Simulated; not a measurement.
# Density of states and valence spectrum of Li₂PbSiS₄

Li₂PbSiS₄ (space group I4̄2m, No. 121), with a = 6.462 Å and c = 7.733 Å. Computed with LDA (a plane-wave cutoff of 420 eV and 6 × 6 × 6 k-points); the density of states was taken on 10 × 10 × 10 k-points. Each shell's density of states is weighted with its atomic cross section and broadened (Gaussian of 0.35 eV, Lorentzian of 0.05 eV growing by 0.05 eV per eV of depth).

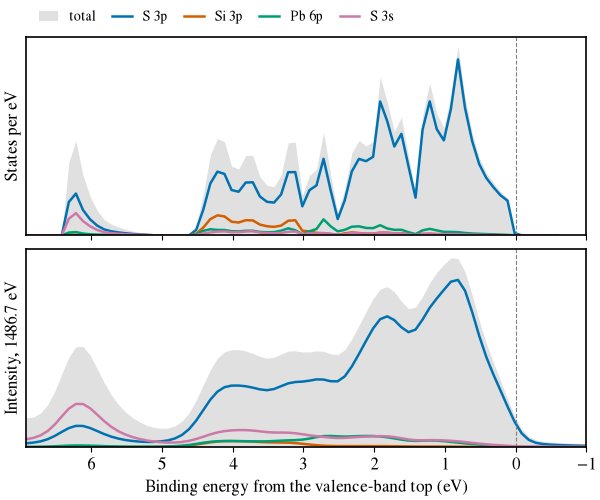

Of the intensity that the plotted states yield at 1486.7 eV no shell's share differs by more than 8 points from its share of the states, so the spectrum follows the density of states. In the plot the spectrum peaks at 0.9 eV (S 3p, 87 %), 1.8 eV (S 3p, 81 %), 3.1 eV (S 3p, 67 %), 4.0 eV (S 3p, 63 %) and 6.1 eV (a mix, S 3s first with 43 %). Other strong lines lie outside the plot: Pb 6s at 7.7 eV, S 3s at 11.6 eV and Pb 5d at 16.2 eV. Measured levels of such inner shells lie deeper. Spin–orbit coupling, left out here, splits the Pb 5d line.

The levels are Kohn–Sham ones, so measured peaks can lie elsewhere, and satellites and background are missing. Spin–orbit coupling is left out. It splits the 6p states of Pb by over 1 eV, so the real states there look different.

Run time: 2 min on 2 threads of AMD EPYC 7R43 (Zen 3), shared host (SCF, bands and DOS, LDA, Li2SiPbS4, 8 atoms, k-mesh 6×6×6, cutoff 420 eV, dense mesh 10×10×10).
